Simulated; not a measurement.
**Al₂O₃: density, localisation and related maps**

The calculation's input:

```
crystal:
  lattice:
    - [4.613777, 0.0, 0.0]
    - [0.0, 9.563279, 0.0]
    - [0.0, 0.0, 3.119862]
  atoms:
    - { symbol: Al, position: [0.982975, 0.824573, 0.0] }
    - { symbol: Al, position: [0.017025, 0.175427, 0.0] }
    - { symbol: Al, position: [0.482975, 0.675427, 0.5] }
    - { symbol: Al, position: [0.517025, 0.324573, 0.5] }
    - { symbol: O, position: [0.5, 0.5, 0.5] }
    - { symbol: O, position: [0.123635, 0.75305, 0.5] }
    - { symbol: O, position: [0.376365, 0.25305, 0.0] }
    - { symbol: O, position: [0.623635, 0.74695, 0.0] }
    - { symbol: O, position: [0.0, 0.0, 0.0] }
    - { symbol: O, position: [0.876365, 0.24695, 0.5] }
hamiltonian:
  xc: blyp
  pseudopotentials: { kind: paw }
kpoints:
  mp_grid: { grid: [6, 3, 9] }
  band_path:
    path:
      - [[0.0, 0.0, 0.0], [0.0, 0.0, 0.5], [0.5, 0.0, 0.5], [0.5, 0.0, 0.0], [0.0, 0.0, 0.0], [0.0, 0.5, 0.0], [0.0, 0.5, 0.5], [0.5, 0.5, 0.5], [0.5, 0.5, 0.0], [0.0, 0.5, 0.0]]
      - [[0.5, 0.0, 0.0], [0.5, 0.5, 0.0]]
      - [[0.0, 0.5, 0.5], [0.0, 0.0, 0.5]]
      - [[0.5, 0.0, 0.5], [0.5, 0.5, 0.5]]
    npoints: 10
scf:
  occupations: { method: fermi_dirac, width: 0.05 }
  n_extra_bands: 25
output:
  forces: true
  stress: true
  eigenvalues: true
  fatbands: false
  write_density: true
  write_potential: true
  elf: true
  volumetric_format: npy
```

Run with:

```sh
dft run input.yaml --threads 4 --pin off --max-ram 11264MiB --backend cpu --events-out ev --progress --plain --runs-dir out
```

Below, planes, directions and counts refer to the conventional cell (a = 4.61 Å, b = 9.56 Å, c = 3.12 Å, α = 90.00°, β = 90.00°, γ = 90.00°).

Space group Pnnm; a structure from a database of computed crystals, not necessarily the ambient phase.

Method: Kohn-Sham DFT of a periodic cell, BLYP, built-in PAW.

The density is the valence pseudo-density of a PAW calculation; it isn't the true density close to the nuclei.

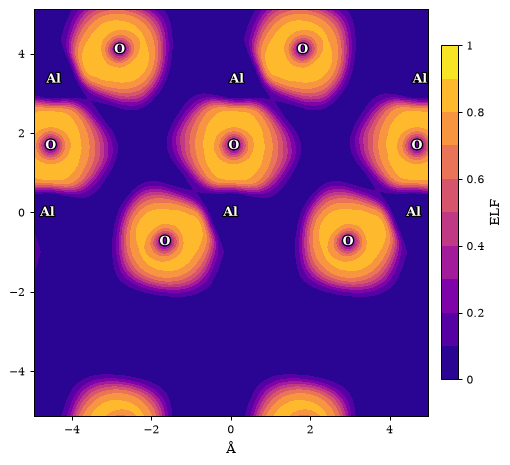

Figure 1. Electron localisation function on the (001) plane of the conventional cell.

### Describe what can be read from this map.

The section cuts through Al and O sites. Al–O (1.68 Å): the ELF peaks at about 0.85 in the valence shell of O, 0.7 Å from its nucleus, and is about 0.80 at the midpoint. Al–O (1.82 Å): the ELF peaks at about 0.85 in the valence shell of O, 0.7 Å from its nucleus, and is about 0.85 at the midpoint. The ELF also peaks beside O, away from the bonds: lone-pair regions.

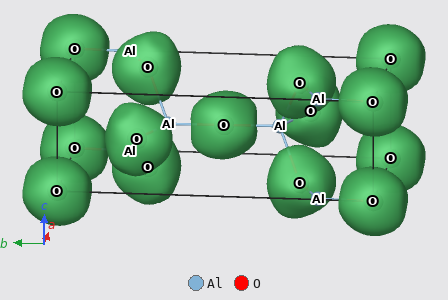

Figure 2. Isosurface of the electron localisation function at 0.6 (green), seen at an oblique angle. Only the valence region is drawn (cores and ρ < 0.01 e/Å³ removed). Sticks mark near contacts.

### Where are the electrons localised?

At this value the surface marks out six regions on O in which the atom's valence shell and bonds are merged, counted in one cell of 10 atoms. Any copies at cell faces, edges or corners count once.

### Does the calculation make it a metal, or give it a gap?

It is gapped, with a Kohn–Sham gap of 3.6 eV on the k-point mesh (the band edges may lie off the mesh, which would make the gap smaller).

A run of the BLYP band structure behind this (10 atoms in its input) took 8.7 s on 4 threads of Arm Neoverse V2, with a peak memory of 0.73 GiB. The host was shared, so the time is rough. The program was a development build.
